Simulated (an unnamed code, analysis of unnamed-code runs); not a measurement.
# F_i (6-fold void) (0) in a 54-atom cell of Ba2ZnF6 (I4/mmm), part 2 of 2

One charge state (0) of a self-interstitial in Ba2ZnF6 (I4/mmm), run in a cell of 54 host atoms with 1 F put in.

unnamed code; plane-wave PAW DFT, PBEsol; relaxation and single points of a defect supercell.

So far: The structure; Relaxing the atoms, PBEsol.

### Step 3. Levels and charges at this geometry

Level of this step: plane-wave PAW DFT, PBEsol; single point of a neutral defect supercell on the structure relaxed with PBEsol; PAW set soft_1 (unnamed code).

This run also reports how far each state near the gap is spread, and the spin density at the nuclei.

Contents of q0_M1.point/input.yaml:

```yaml
crystal:
  checkpoint: "../q0_M1.relax_smeared.run"
  host: checkpoint
basis:
  ecutwfc: 420
  xc_grid: 2
hamiltonian:
  xc: pbesol
  pseudopotentials: { kind: paw, paw: { folder: soft_1 }, xc_functional: pbe }
kpoints:
  mp_grid: { grid: [1, 1, 1] }
magnetization:
  spin_polarized: true
  initial_magnetization: 1
  spin_locking: { lock_magnetization: hard }
scf:
  occupations: { method: fermi_dirac, width: 0.01 }
  max_iter: 60
output:
  forces: true
  eigenvalues: true
  charged_corrections:
    epsilon: [2.72, 2.72, 2.66]
    static_epsilon: [22.51, 22.51, 20.31]
    defect_position: [0.930564, 0.799821, 0.75]
  eigenstates: { localisation: true }
  populations: true
  efg: {}
  band_densities: [{ bands: [v1, v1] }, { bands: [c1, c1] }]
  write_density: true
  write_potential: true
  volumetric_format: npy
checkpoint:
  read: "../q0_M1.relax_smeared.run"
  write: "../q0_M1.point.run"
  compress: false
  write_wavefunctions: false
  write_every: 100000
```

On the command line:

```sh
> dft run input.yaml --threads 4 --pin off --max-ram 11304MiB --backend cpu --events-out ev --progress --plain --runs-dir out
```

Numbers of over 12 decimals in the logs are rounded to 6 here.

What it wrote:

```text
[...]
crystal.checkpoint: the structure is that of <dir>, a `relax` run, at its step 19: its result, under pbesol at a charge of 0 e; 55 atoms read, 0 with a starting moment; crystal.structure_sha256 for this input is
Ba: output.efg is read without spin–orbit coupling, which moves field gradients at and beside such atoms by some per cent and up to a factor of two; PAW files take it under magnetization.noncollinear and magnetization.spin_orbit
[...]
Crystal: 55 atoms, lattice volume = 802.430 Å³
Basis set: ecut = 420 eV, 15695 PW (Γ), exchange–correlation on 120×180×120 points (8 copies of the dense FFT grid, shifted against one another)
Bands: 281, of which v1, the nominal top of the filled ones, is band 226 counted from 1 (225 counted from 0)
Symmetry: 1 space group operations
[...]
k-points: 1
[...]
Stability of the state it starts from, as read at its close in the collinear treatment: not read negative (Ritz values of 1 − χ₀K, real part plus size of imaginary part, from 1.0 to 1.1, by its mixing steps under no symmetry); [...]
Starting moments: Σ|m| = 1 μB on 55 of 55 sites; this step starts from the density that it was given
[...]
SCF iter   1: F=—  HF=-119732.587600 eV  |F-HF|=—  |Δ(HF+E_count)|=         —  Δρ=2.06e-7 (↑1.05e-7 ↓2.06e-7)  dr2=6.61e-10  dr2_m=6.52e-11  M=1.000 μB ∫|m|=1.111 μB  β_m=0.30  ethr=1.00e-12  ⟨swp⟩=3.0  Hψ=1386  notcnv=0
[...]
SCF iter   3: F=-119732.587600 eV  HF=-119732.587600 eV  |F-HF|=2.18e-9  |Δ(HF+E_count)|=  3.20e-10  Δρ=4.60e-7 (↑8.52e-8 ↓4.60e-7)  dr2=2.67e-9  dr2_m=3.77e-10  M=1.000 μB ∫|m|=1.111 μB  ethr=1.00e-12  ⟨swp⟩=5.0  Hψ=2183  notcnv=0
SCF 1 converged in 3 iterations: F = -119732.587600 eV  dr2 = 2.67e-9
[...]
SCF converged after 3 iterations
[...]
Magnetization: 1.0000 μB (226.0000 up, 225.0000 down)
Absolute magnetization: 1.1054 μB (∫|ρ↑−ρ↓|, with the PAW one-centre terms)
[...]
Per-site moments (μB) at R_I (Å): [(5.519364959672468e-6, 1.049350), (0.000505438, 1.028777), (0.035326, 0.790508), [... 52 left out ...]
Free energy (F): -119732.587600 eV
[...]
Internal energy: -119732.575016 eV  (E = F + TS)
E sigma→0 (E₀):  -119732.581308 eV
Entropy (-TS):   -0.012585 eV (-0.229 meV/atom)
Fermi energy:    5.479650 (↑ 8.044030, ↓ 5.479646) eV
[...]
--- Forces (eV/Å), atoms counted from 1 ---
  atom   1  Ba     0.00197943    -0.00013982     0.00026043
  atom   2  Ba     0.00153622     0.00125452     0.00288103
  [... 18 atoms left out ...]
  atom  21  Zn    -0.00315346     0.00397106    -0.00013425
  [... 1 atom left out ...]
  atom  23  F     -0.00168829    -0.00253626    -0.00287918
  [... 3 atoms left out ...]
  atom  27  F      0.00177349    -0.00581687     0.00293164
  [... 9 atoms left out ...]
  atom  37  Ba    -0.00140975     0.00027769     0.00078104
  [... 8 atoms left out ...]
  atom  46  Ba     0.00186198     0.00165902     0.00027624
  [... 1 atom left out ...]
  atom  48  Zn    -0.00024330     0.00452958     0.00008093
  [... 1 atom left out ...]
  atom  50  F     -0.00021110     0.00191017    -0.00165484
  [... 1 atom left out ...]
  atom  52  F      0.00132546     0.00130660    -0.00169856
  atom  53  F     -0.00084331     0.00052920    -0.00196704
  [... 1 atom left out ...]
  atom  55  F      0.00253441    -0.00121921     0.00512527
  max |Σ_I F_I| component: 4.12e-6 eV/Å
--- PAW observables at the nuclei: V_zz in 10²¹ V/m², potentials from the cell's mean, atoms counted from 1 ---
  [... 40 lines on atoms farther from the defect left out ...]
  atom  21  Zn V_zz =    -3.384837   η = 0.6535   by run symmetry: allowed
            electrostatic potential = -3944.281204 V   contact ρ = 169667.745986 e/Å³   contact ρ_s (e/Å³): all electrons -0.466978, valence -0.294927
  [... 2 lines on atoms farther from the defect left out ...]
  atom  23  F  V_zz =    +8.008066   η = 0.2434   by run symmetry: allowed
[...]
atom  27  F  V_zz =    +8.664138   η = 0.5234   by run symmetry: allowed
[...]
atom  37  Ba V_zz =   -10.646096   η = 0.0861   by run symmetry: allowed
[...]
atom  46  Ba V_zz =   -12.134995   η = 0.2512   by run symmetry: allowed
[...]
atom  48  Zn V_zz =    -3.650624   η = 0.5457   by run symmetry: allowed
[...]
atom  50  F  V_zz =    +8.549611   η = 0.4287   by run symmetry: allowed
[...]
atom  52  F  V_zz =    -0.470467   η = 0.2994   by run symmetry: allowed
[...]
atom  53  F  V_zz =    +0.932479   η = 0.8915   by run symmetry: allowed
[...]
atom  55  F  V_zz =    +8.355401   η = 0.5575   by run symmetry: allowed
[...]
--- Band table (eV) ---
[...]
--- Löwdin populations: 55 sites ---
  site symbol       q [e]    m [muB]
     0     Ba      8.2209    -0.0001
     1     Ba      8.2136     0.0004
  [... 18 atoms left out ...]
    20     Zn     10.3991     0.0635
  [... 1 atom left out ...]
    22      F      7.7043     0.0462
  [... 3 atoms left out ...]
    26      F      7.7212     0.0429
  [... 9 atoms left out ...]
    36     Ba      8.2184    -0.0001
  [... 8 atoms left out ...]
    45     Ba      8.2136     0.0004
  [... 1 atom left out ...]
    47     Zn     10.4027     0.0600
  [... 1 atom left out ...]
    49      F      7.6978     0.0723
  [... 1 atom left out ...]
    51      F      7.7590     0.0208
    52      F      7.7728     0.0024
  [... 1 atom left out ...]
    54      F      7.7273     0.0355
  spilling = 0.007737 (of n_electrons = 451.000000)
--- Band densities, each state counted as filled ---
  window                                       electrons  max residual (eV)  cut levels
  bands: [v1, v1]                    1.000000 + 1.000000             1.4e-8           0
  bands: [c1, c1]                    1.000000 + 1.000000             1.5e-6           0
```

The job ended after 19 s (4 threads of Arm Neoverse V1, shared host; peak memory 1.5 GiB; 73 s of CPU time).

The column dr2 measures how far the density is from self-consistency, as an energy; F and HF (Harris–Foulkes) agree once it is small.

States next to the filling edge at the first k-point, on the run's own zero (eigenstates.tsv). The participation number counts the atoms that a state is spread over, of 55; bands count from 0.

| spin | band | energy (eV) | occupation | participation | largest share on | share |
| --- | --- | --- | --- | --- | --- | --- |
| down | 219 | 5.077 | 1.00 | 15.9 | Zn39 | 0.10 |
| down | 220 | 5.251 | 1.00 | 18.5 | Zn21 | 0.10 |
| down | 221 | 5.306 | 1.00 | 18.3 | Zn39 | 0.09 |
| down | 222 | 5.321 | 1.00 | 3.9 | F55 | 0.36 |
| down | 223 | 5.450 | 0.95 | 13.9 | Zn30 | 0.14 |
| down | 224 | 5.466 | 0.80 | 19.9 | Zn12 | 0.11 |
| down | 225 | 5.491 | 0.25 | 19.2 | Zn21 | 0.10 |
| down | 226 | 10.713 | 0.00 | 35.8 | Zn30 | 0.06 |
| down | 227 | 11.951 | 0.00 | 28.0 | Zn39 | 0.07 |
| down | 228 | 12.245 | 0.00 | 27.3 | Zn21 | 0.09 |
| down | 229 | 12.611 | 0.00 | 34.6 | Zn3 | 0.06 |
| up | 220 | 5.150 | 1.00 | 20.5 | Zn21 | 0.10 |
| up | 221 | 5.242 | 1.00 | 17.9 | Zn39 | 0.09 |
| up | 222 | 5.274 | 1.00 | 6.1 | F55 | 0.27 |
| up | 223 | 5.285 | 1.00 | 10.5 | F55 | 0.16 |
| up | 224 | 5.359 | 1.00 | 12.0 | Zn12 | 0.15 |
| up | 225 | 5.391 | 1.00 | 12.1 | Zn30 | 0.15 |
| up | 226 | 10.697 | 0.00 | 35.7 | Zn30 | 0.06 |
| up | 227 | 11.939 | 0.00 | 27.8 | Zn39 | 0.07 |
| up | 228 | 12.225 | 0.00 | 26.9 | Zn21 | 0.09 |
| up | 229 | 12.588 | 0.00 | 34.6 | Zn3 | 0.06 |
| up | 230 | 12.718 | 0.00 | 34.3 | Ba28 | 0.06 |

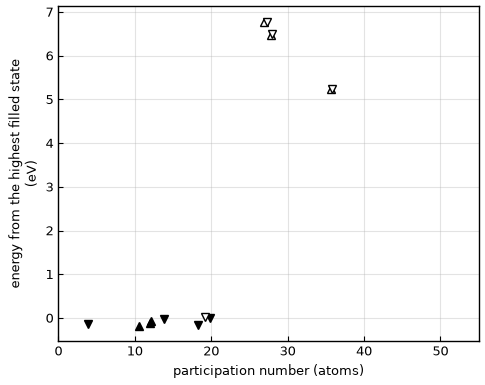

States next to the filling edge at the first k-point: energy against spread. Filled marks are occupied, open marks empty; triangles up and down are the spins.

Löwdin populations of the atoms near the centre, and their excess over far atoms of the same element, which can also hold differences between inequivalent host sites (the log counts sites from 0):

| atom | distance from the centre (Å) | electrons | excess |
| --- | --- | --- | --- |
| F55 | 0.91 | 7.727 | -0.014 |
| F53 | 2.00 | 7.773 | 0.032 |
| Ba46 | 2.08 | 8.214 | -0.005 |
| Ba37 | 2.22 | 8.218 | -0.001 |
| F23 | 2.24 | 7.704 | -0.036 |
| F50 | 2.62 | 7.698 | -0.043 |
| Zn48 | 2.73 | 10.403 | -0.036 |
| Zn21 | 3.03 | 10.399 | -0.040 |

The largest moments in the atoms' spheres: Zn21 0.08, Zn48 0.08, F54 0.07, F22 0.07, F50 0.06, Zn12 0.05 μB.

Contact couplings A = (2/3) μ0 ge μB gN μN ρs / (2S h), for each element's most abundant magnetic isotope:

| atom | isotope | distance from the centre (Å) | contact spin density (e/Å³) | A (MHz) |
| --- | --- | --- | --- | --- |
| F49 | 19F | 4.28 | 0.0385 | 24.0 |
| F23 | 19F | 2.24 | 0.0360 | 22.4 |
| F50 | 19F | 2.62 | 0.0314 | 19.6 |
| Zn21 | 67Zn | 3.03 | -0.467 | -19.4 |
| F22 | 19F | 4.81 | 0.0303 | 18.9 |
| Zn48 | 67Zn | 2.73 | -0.436 | -18.1 |
| F27 | 19F | 3.06 | 0.0184 | 11.5 |
| F14 | 19F | 4.52 | 0.0176 | 11.0 |
| F55 | 19F | 0.91 | 0.0175 | 10.9 |
| F13 | 19F | 6.15 | 0.0170 | 10.6 |

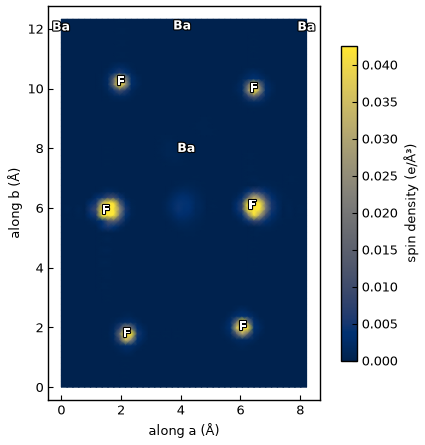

Spin density in the ab plane at fractional z = 0.750, through the centre, with atoms of Ba and F within 0.45 Å of it.

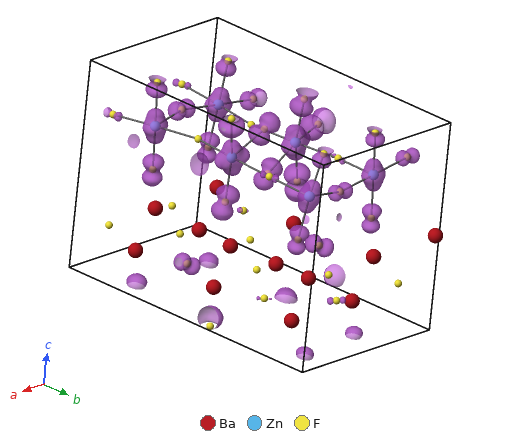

Surface of spin density = 0.013 e/Å³, which holds about 70 % of the integral of its size. Bonds to atoms that aren't drawn are left out.

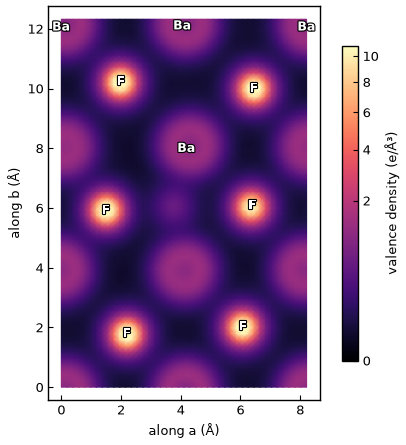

Valence density in the ab plane at fractional z = 0.750, through the centre, with atoms of Ba and F within 0.45 Å of it. It is the smooth field of the valence electrons, not physical close to the nuclei. The colour scale is stretched toward low values.

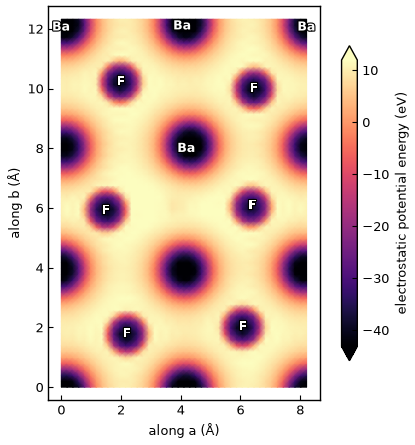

Electrostatic potential energy in the ab plane at fractional z = 0.750, through the centre, with atoms of Ba and F within 0.45 Å of it. With pseudopotentials it is smooth inside the atoms' cores, unlike the true potential.

### Step 4. Summary of results

```
charge                                                                 : 0
total moment                                                           : 1.00 μB, locked in the input
energy gained in the first finished relaxation of this state as set up : 4.03 eV, from the start as set up
largest displacement from the places given at the start                : 1.06 Å
neighbours of F55                                                      : Zn 1.95, F 2.33, F 2.43, Ba 2.49, Ba 2.53, F 2.67 Å
states at the filling edge                                             : filled in part
largest moment in an atom's sphere                                     : 0.08 μB on Zn21; 1 other comes within a tenth of that
```

At charge 0 the cell relaxes by 4.03 eV from its start (a figure that depends in part on that start) in its first finished relaxation; after the last one (PBEsol) atoms stand up to 1.06 Å from the places given at the start. The energy fell by 4.030 eV from the randomly displaced start; against the sites as typed, F27 ends farthest off, by 1.06 Å, once the mean shift is taken out. F55 ends 0.91 Å from where it was put, so the defect's name tells the start alone. Under PBEsol at the zone centre alone, some levels at the filling edge are filled in part, under a smearing of 0.01 eV. Under PBEsol the spin or a carrier reads as spread out; as far as it is, those hyperfine couplings shrink as the cell grows and aren't those of a centre alone. What this leaves open: sampling at the zone centre alone can move energies of charged and open-shell states by tenths of an eV or more in cells of this size; the images are only 8.2 Å apart; PBEsol makes the gap too small and tends to spread out bound carriers; spin–orbit coupling, which can matter with heavy atoms, is left out.

[Logs are printed without paths, hosts, clocks, repeated set-up lines and the standing remarks that a program may print on its own settings, such as how far it seeks lower states.]

[Hosts, paths, dates, database ids (printed as entryN), source tags and the programs' standing remarks are cut or masked in the printed files.]

[A defect's name tells the site on which it was built; relaxed atoms can leave that site.]

[For some hosts the program warned that the k-mesh of the response run may be too coarse for force constants and the static dielectric constant; such warnings are not shown here.]
